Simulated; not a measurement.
# The hydrogen on a lattice site H_O in SiO2 (P3_221) at charge −1, part 2 of 2

One charge state (−1) of a hydrogen on a lattice site in SiO2 (P3_221), run in a cell of 72 host atoms with 1 O taken out and 1 H put in.

Plane-wave PAW DFT, PBEsol and r2SCAN; relaxation and single points of a defect supercell at fixed charge in a uniform background.

So far: Starting point; Geometry, PBEsol.

## Step 2: Geometry, PBEsol (continued)

Level of this step: plane-wave PAW DFT, PBEsol; relaxation of all atoms of a defect supercell at fixed charge in a uniform background.

The steps of the relaxation (22 of 31):

```
step  energy less that of the first step (eV)  largest force component (eV/Å)
   1                                   0.0000                          3.6560
   2                                  -2.3861                          2.3288
   4                                  -4.4585                          0.5767
   5                                  -4.6214                          0.4828
   7                                  -4.7737                          0.5207
   8                                  -4.8027                          0.3696
  10                                  -4.8305                          0.2495
  11                                  -4.8419                          0.1073
  12                                  -4.8684                          0.1882
  14                                  -4.9593                          0.5008
  15                                  -5.0553                          0.7014
  17                                  -5.4659                          1.0429
  18                                  -5.6199                          0.8437
  20                                  -5.8674                          0.3319
  21                                  -5.8973                          0.4809
  22                                  -5.9297                          0.1622
  24                                  -5.9366                          0.0605
  25                                  -5.9350                          0.0752
  27                                  -5.9374                          0.1246
  28                                  -5.9396                          0.0947
  30                                  -5.9402                          0.0322
  31                                  -5.9404                          0.0083
```

Relaxation steps 25, 27 were tried and not accepted.

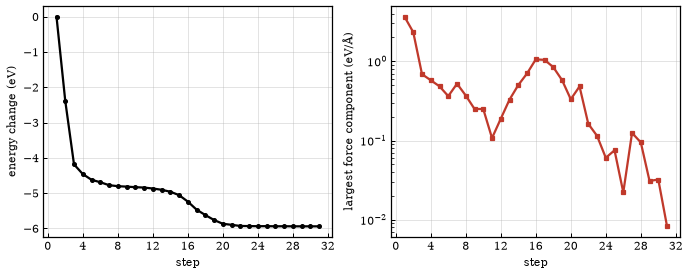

Energy and largest force along the relaxation.

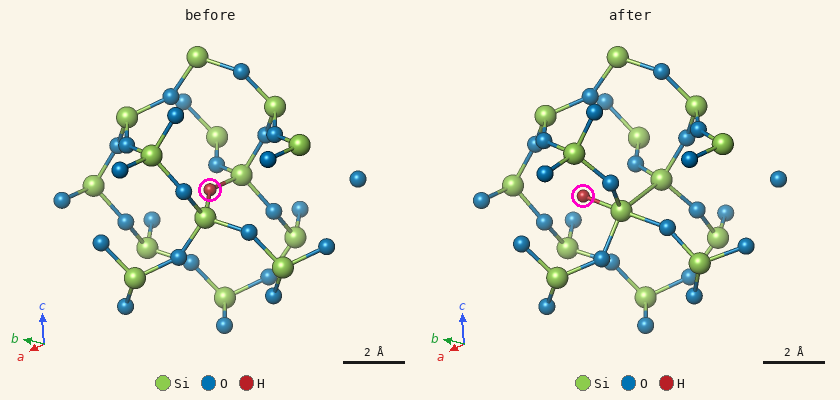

Before and after: the atoms that start within 5 Å of the centre. H5, which moves most, is ringed if it is among them. Bonds to atoms that aren't drawn are left out.

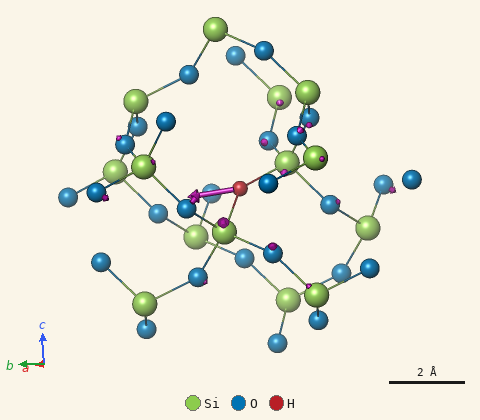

Displacements in the relaxation from the typed sites near the centre, scaled, the mean shift taken out; the longest in the cell stands for 1.57 Å. Bonds to atoms that aren't drawn are left out.

The atoms that moved most (Å, from the sites as typed, ahead of the random displacement, the mean shift of all atoms taken out):

```
atom      dx      dy      dz  length
  H5   0.535   1.462  -0.175   1.567
Si21   0.418  -0.049   0.304   0.519
 O25   0.079  -0.298   0.298   0.429
  O4   0.234  -0.039   0.191   0.305
Si11  -0.156   0.090  -0.209   0.276
 O51  -0.212  -0.051  -0.121   0.249
 O23   0.047  -0.203  -0.130   0.246
 O44  -0.020   0.154   0.170   0.230
```

The largest force component ends at 0.0083 eV/Å, within the tolerance of 0.02 eV/Å. The energy fell by 5.94 eV, counted from the randomly displaced start.

Neighbours of H5 at the end:

```
atom  distance (Å)
Si21         1.542
 O27         2.319
 O25         2.342
 O35         2.615
 O61         2.615
 O69         2.675
 O58         2.825
Si11         2.836
```

Among the bonds that opened: H5–Si11 1.62 to 2.84 Å.

Among the atoms that came to bonding distance: Si11–Si21 2.45 Å (from 3.08).

## Step 3: Single point

Defect states can disperse in a cell of this size, so the energy is taken again at a 2×2×2 shifted mesh, on the relaxed structure. This run also reports how far each state near the gap is spread.

The sampling is now a 2×2×2 shifted mesh.

Input file qm1.point/input.yaml:

```yaml
crystal:
  checkpoint: "../qm1.relax.run"
  host: checkpoint
total_charge: -1
basis:
  ecutwfc: 420
  xc_grid: 2
hamiltonian:
  xc: pbesol
kpoints:
  mp_grid: { grid: [2, 2, 2], shift: [0.5, 0.5, 0.5] }
scf:
  occupations: { method: fermi_dirac, width: 0.01 }
  max_iter: 80
output:
  forces: true
  eigenvalues: true
  charged_corrections:
    epsilon: [2.49, 2.49, 2.52]
    static_epsilon: [4.62, 4.62, 4.85]
    defect_position: [0.293451, 0.427731, 0.440576]
  eigenstates: { localisation: true }
  populations: true
  band_densities: [{ bands: [v1, v1] }, { bands: [c1, c1] }]
  write_density: true
  write_potential: true
  volumetric_format: npy
  elf: true
checkpoint:
  read: "../qm1.relax.run"
  write: "../qm1.point.run"
  compress: false
  write_wavefunctions: false
  write_every: 100000
```

Run with:

```bash
dft run input.yaml --threads 8 --pin off --max-ram 22609MiB --backend cpu --events-out ev --progress --plain --runs-dir out
```

Numbers of over 12 decimals in the logs are rounded to 6 here.

Output:

```text
[...]
crystal.checkpoint: the structure is that of <dir>, a `relax` run, at its step 31: its result, under pbesol at a charge of -1 e; 72 atoms read, 0 with a starting moment; crystal.structure_sha256 for this input is
[...]
Crystal: 72 atoms, lattice volume = 922.944 Å³
Basis set: ecut = 420 eV, 18049 PW (Γ), exchange–correlation on 144×144×150 points (8 copies of the dense FFT grid, shifted against one another)
Bands: 262, of which v1, the nominal top of the filled ones, is band 190 counted from 1 (189 counted from 0)
Symmetry: 1 space group operations
[...]
k-points: 4 of 8 (time reversal used)
[...]
iter 1 solved again at ethr=2.89e-7 eV; its pass at ethr=3.10e-3 eV (dr2=1.10e-3 eV) is discarded
[...]
SCF iter   5: F=-41363.713662 eV  HF=-41363.713662 eV  |F-HF|=1.07e-8  |Δ(HF+E_count)|=   5.89e-8  Δρ=1.88e-6  dr2=2.59e-8  ethr=2.63e-11  ⟨swp⟩=12.2  Hψ=6702  notcnv=0
SCF 1 converged in 5 iterations: F = -41363.713662 eV  dr2 = 2.59e-8
[...]
SCF converged after 5 iterations
Free energy (F): -41363.713662 eV
[...]
Internal energy: -41363.713662 eV  (E = F + TS)
E sigma→0 (E₀):  -41363.713662 eV
Fermi energy:    6.580872 eV
[...]
--- Forces (eV/Å), atoms counted from 1 ---
  atom   1  Si    -0.00295836    -0.00623297    -0.00197227
  atom   2  Si    -0.00275989    -0.00291985     0.00156883
  [... 1 atom left out ...]
  atom   4  O     -0.00687106     0.00498396     0.00582995
  atom   5  H     -0.00458314    -0.00252000    -0.00512301
  [... 1 atom left out ...]
  atom   7  O     -0.00025630    -0.00358428     0.00008433
  [... 3 atoms left out ...]
  atom  11  Si     0.00482834    -0.00098028     0.00237666
  [... 3 atoms left out ...]
  atom  15  O     -0.00202360    -0.00276226    -0.00148123
  [... 1 atom left out ...]
  atom  17  O      0.00676019    -0.00082681     0.00589009
  [... 3 atoms left out ...]
  atom  21  Si     0.00573122     0.00391331     0.00436468
  [... 3 atoms left out ...]
  atom  25  O     -0.00667452     0.00452619     0.00657059
  [... 1 atom left out ...]
  atom  27  O      0.01230561     0.00652154    -0.01237676
  [... 8 atoms left out ...]
  atom  36  O      0.00708334     0.00092507     0.00019640
  [... 36 atoms left out ...]
  max |Σ_I F_I| component: 5.35e-5 eV/Å
[...]
F Makov-Payne    = n/a  (the rows are of the electrons' constant alone; dft place-levels tells what screens the charge)
[...]
--- Band table (eV) ---
[...]
[... further k-points left out ...]
--- Löwdin populations: 72 sites ---
  site symbol       q [e]
     0     Si      2.2705
     1     Si      2.2412
  [... 1 atom left out ...]
     3      O      6.7813
     4      H      1.2320
  [... 1 atom left out ...]
     6      O      6.7729
  [... 3 atoms left out ...]
    10     Si      2.7469
  [... 3 atoms left out ...]
    14      O      6.7696
  [... 1 atom left out ...]
    16      O      6.7728
  [... 3 atoms left out ...]
    20     Si      2.8605
  [... 3 atoms left out ...]
    24      O      6.7696
  [... 1 atom left out ...]
    26      O      6.7749
  [... 8 atoms left out ...]
    35      O      6.7764
  [... 36 atoms left out ...]
  spilling = 0.013754 (of n_electrons = 380.000000)
--- Band densities, each state counted as filled ---
  window                                       electrons  max residual (eV)  cut levels
  bands: [v1, v1]                               2.000000             1.5e-9           0
  bands: [c1, c1]                               2.000000             1.6e-4           0
```

Wall time 47 s (8 threads of Arm Neoverse V2, shared host); peak memory 4.4 GiB.

The column dr2 measures how far the density is from self-consistency, as an energy; F and HF (Harris–Foulkes) agree once it is small.

Under PBEsol at a 2×2×2 shifted mesh the largest force component on this structure is 0.01 eV/Å.

From eigenstates.tsv, first k-point; energies on the run's zero. The participation number counts the atoms that a state is spread over, of 72; bands count from 0.

```
spin  band  energy (eV)  occupation  participation  largest share on  share
both   184        2.211        2.00            9.8               O17   0.22
both   185        2.264        2.00           11.0               O25   0.24
both   186        2.422        2.00            8.1                O4   0.29
both   187        2.496        2.00            3.8                O4   0.49
both   188        2.722        2.00            9.1               O27   0.21
both   189        4.837        2.00            5.5                H5   0.34
both   190        8.742        0.00           57.9              Si11   0.04
both   191        8.859        0.00           17.4              Si11   0.15
both   192        9.343        0.00           55.1               O32   0.03
both   193        9.601        0.00           56.2               O14   0.03
both   194        9.686        0.00           59.5               O67   0.03
```

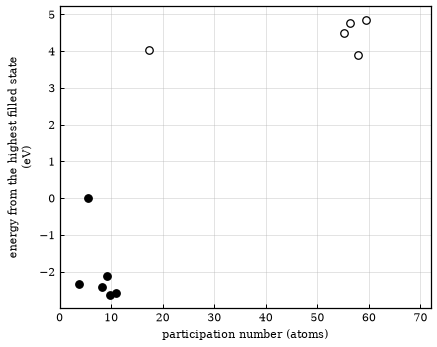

States next to the filling edge at the first k-point: energy against spread. Filled marks are occupied, open marks empty.

Under PBEsol at the first k-point of a 2×2×2 shifted mesh, the highest filled state is spread over 5 of 72 atoms, and the lowest empty one, 3.90 eV above it, is spread over 58 of 72 atoms.

Valence electrons by atom (Löwdin), nearest atoms first, with the excess over far atoms of the same element, which can also hold differences between inequivalent host sites (the log counts sites from 0):

```
atom  distance from the centre (Å)  electrons  excess
Si21                          1.16      2.861   0.620
Si11                          1.42      2.747   0.506
  H5                          1.57      1.232       -
 O25                          2.34      6.770  -0.008
  O4                          2.38      6.781   0.004
 O17                          2.42      6.773  -0.005
 O15                          2.57      6.770  -0.008
 O27                          2.67      6.775  -0.003
```

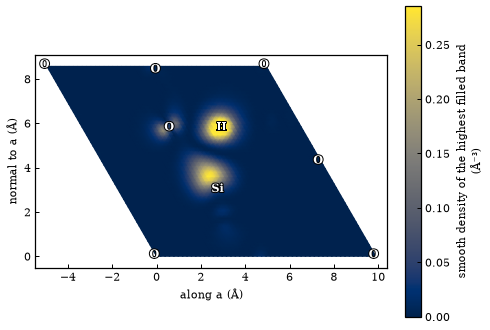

Smooth density of the highest filled band in the ab plane at fractional z = 0.441, through the centre, with atoms of H and Si and O within 0.45 Å of it.

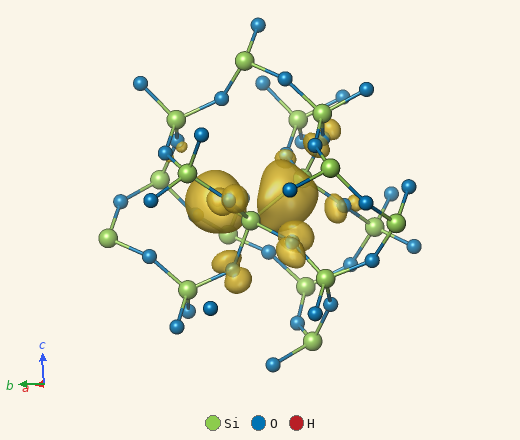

Surface of smooth density of the highest filled band = 0.035 Å⁻³, which holds about 70 % of the integral of its size. Atoms within 5.5 Å of the centre are drawn. Bonds to atoms that aren't drawn are left out.

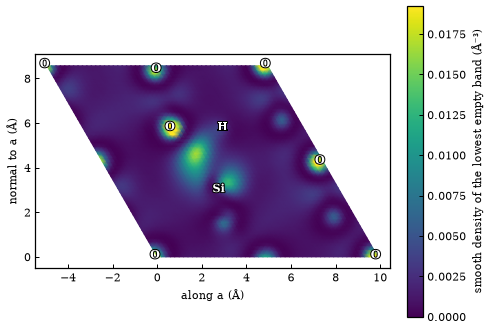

Smooth density of the lowest empty band in the ab plane at fractional z = 0.441, through the centre, with atoms of H and Si and O within 0.45 Å of it.

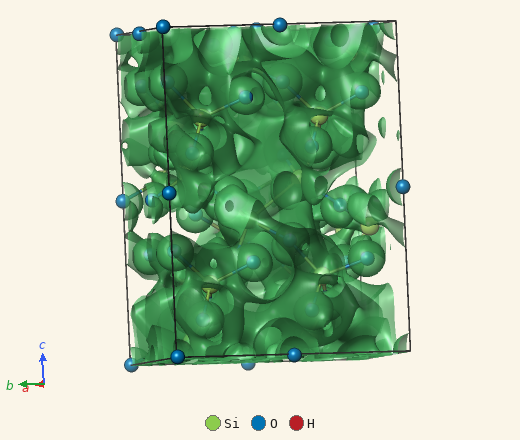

Surface of smooth density of the lowest empty band = 0.0019 Å⁻³, which holds about 70 % of the integral of its size. Bonds to atoms that aren't drawn are left out.

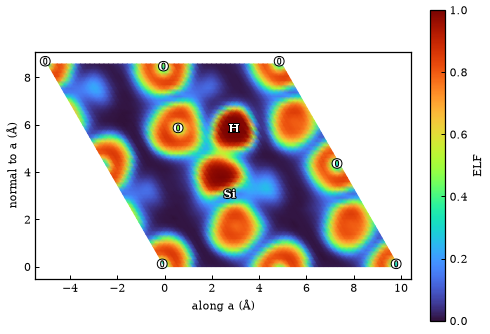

ELF in the ab plane at fractional z = 0.441, through the centre, with atoms of H and Si and O within 0.45 Å of it. It is the smooth field of the valence electrons, not physical close to the nuclei.

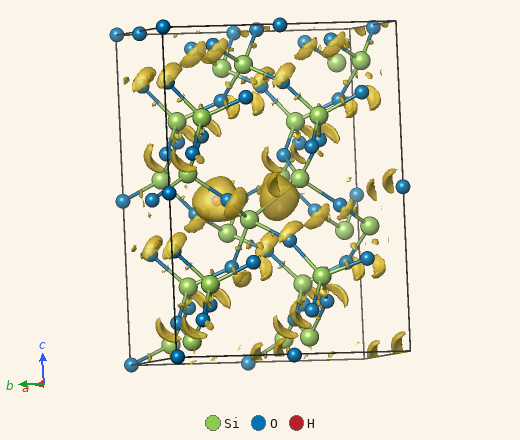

Surface of ELF = 0.85. Bonds to atoms that aren't drawn are left out.

## Step 4: Single point, r2SCAN

r2SCAN on the same structure is run to see how far the result rests on the functional, though not on the errors that semilocal functionals share; the sampling changes too, to one point at (¼, ¼, ¼), so differences hold both changes.

The sampling is now one point at (¼, ¼, ¼).

Input file qm1.r2scan/input.yaml:

```yaml
crystal:
  checkpoint: "../qm1.relax.run"
  host: checkpoint
total_charge: -1
basis:
  ecutwfc: 500
  xc_grid: 2
hamiltonian:
  xc: r2scan
kpoints:
  mp_grid: { grid: [1, 1, 1], shift: [0.25, 0.25, 0.25] }
scf:
  occupations: { method: fermi_dirac, width: 0.01 }
  max_iter: 80
output:
  forces: true
  eigenvalues: true
  charged_corrections:
    epsilon: [2.49, 2.49, 2.52]
    static_epsilon: [4.62, 4.62, 4.85]
    defect_position: [0.293451, 0.427731, 0.440576]
checkpoint:
  write: "../qm1.r2scan.run"
  compress: false
  write_wavefunctions: false
  write_every: 100000
```

Output:

```text
[...]
Crystal: 72 atoms, lattice volume = 922.944 Å³
Basis set: ecut = 500 eV, 23415 PW (Γ), exchange–correlation on 150×150×160 points (8 copies of the dense FFT grid, shifted against one another)
Bands: 262, of which v1, the nominal top of the filled ones, is band 190 counted from 1 (189 counted from 0)
Symmetry: 1 space group operations
[...]
k-points: 1
[...]
SCF iter   1: F=—  HF=-42157.566850 eV  |F-HF|=—  |Δ(HF+E_count)|=         —  Δρ=7.49e-3  dr2=8.18e-1  dr2_τ=5.62e0  ethr=1.77e-3  ⟨swp⟩=6.0  Hψ=1274  notcnv=0  defer=37
[...]
SCF iter   3: F=—  HF=-42159.334495 eV  |F-HF|=—  |Δ(HF+E_count)|=   8.19e-2  Δρ=2.82e-3  dr2=5.48e-2  dr2_τ=8.77e-3  ethr=8.15e-5  ⟨swp⟩=5.0  Hψ=407  notcnv=0  defer=22
[...]
Fermi energy:    6.863744 eV
[...]
--- Forces (eV/Å), atoms counted from 1 ---
  atom   1  Si     0.03139813    -0.01050903     0.02209568
  atom   2  Si     0.00296389     0.00663489    -0.00478759
  [... 1 atom left out ...]
  atom   4  O     -0.03319392    -0.16152818    -0.23689678
  atom   5  H     -0.16205353    -0.13414155    -0.11478585
  [... 1 atom left out ...]
  atom   7  O      0.12931431     0.03176340     0.00309991
  [... 3 atoms left out ...]
  atom  11  Si     0.11746116    -0.22344995     0.15021858
  [... 3 atoms left out ...]
  atom  15  O     -0.10936497     0.13640319    -0.03897605
  [... 1 atom left out ...]
  atom  17  O      0.00140626    -0.14113526     0.07232636
  [... 3 atoms left out ...]
  atom  21  Si    -0.03085038     0.10429007    -0.00888936
  [... 3 atoms left out ...]
  atom  25  O      0.16484497     0.18455171     0.10452219
  [... 1 atom left out ...]
  atom  27  O      0.05383633     0.20451301     0.07470831
  [... 8 atoms left out ...]
  atom  36  O     -0.09409842     0.12056821     0.07738010
  [... 36 atoms left out ...]
  max |Σ_I F_I| component: 3.59e-3 eV/Å
[...]
--- Band table (eV) ---
[...]
[key lines of the parts left out:]
SCF converged after 9 iterations
Free energy (F): -42159.320453 eV
```

Run time: 36 s. Hardware: 8 threads; peak memory 2.1 GiB.

Under r2SCAN at one point at (¼, ¼, ¼) the largest force component on this structure is 0.24 eV/Å, so it isn't at rest in these settings. Filled and empty levels lie 4.50 eV apart, against 3.91 eV under PBEsol at the same k-points.

From the caveats of place-levels on the PBEsol run of this state at a 2×2×2 shifted mesh, each cut to its opening words:

- charge −1: it parts from the run at its places by a charge that spreads by about 1.6 Å along one vector (1.5 Å or more is wide), by its potential at epsilon [2.49, 2.49, [...]
- charge −1: its displacements don't fall off away from the defect: farther atoms stand 0.071 Å off the host's places

## Step 5: Summary of results

```yaml
charge: −1
total_moment: none, the run has no spin polarisation
energy_gained_in_the_first_finished_relaxation_of_this_state_as_set_up: 5.94 eV, from the randomly displaced start
largest_displacement_from_the_ideal_sites_pbesol: 1.57 Å
neighbours_of_h5_pbesol: Si 1.54, O 2.32, O 2.34, O 2.61, O 2.62, O 2.68 Å
move_of_h5_off_its_site: 1.57 Å
highest_filled_state_at_the_first_k_point: spread over 5 of 72 atoms
lowest_empty_state_at_the_first_k_point: 3.90 eV above it, spread over 58 of 72 atoms
```

What this shows: At charge −1 the cell relaxes by 5.94 eV from its start (a figure that depends in part on that start) in its first finished relaxation; after the last one (PBEsol) atoms stand up to 1.57 Å from the ideal sites; at the first k-point the highest filled state is spread over 5 of 72 atoms and the lowest empty one lies 3.90 eV above it. place-levels (PBEsol) holds charge −1 at 0 μB, and puts (0/−1) at 3.78 eV above the valence top, with a gap of 5.72 eV. The energy fell by 5.940 eV from the randomly displaced start; against the sites as typed, H5 ends farthest off, by 1.57 Å, once the mean shift is taken out. H5 ends 1.57 Å from where it was put, so the defect's name tells the start alone. Against a neutral run at the same places, place-levels reads the difference in charge as wide (1.58 Å where it is widest against the cell, wide from 1.48 Å); the carrier so read can be that of either run. Limits: PBEsol makes the gap too small and tends to spread out bound carriers.

[Logs are printed without paths, hosts, clocks, repeated set-up lines and the standing remarks that a program may print on its own settings, such as how far it seeks lower states.]

[Hosts, paths, dates, database ids (printed as entryN), source tags and the programs' standing remarks are cut or masked in the printed files.]

[A defect's name tells the site on which it was built; relaxed atoms can leave that site.]

[For some hosts the program warned that the k-mesh of the response run may be too coarse for force constants and the static dielectric constant; such warnings are not shown here.]
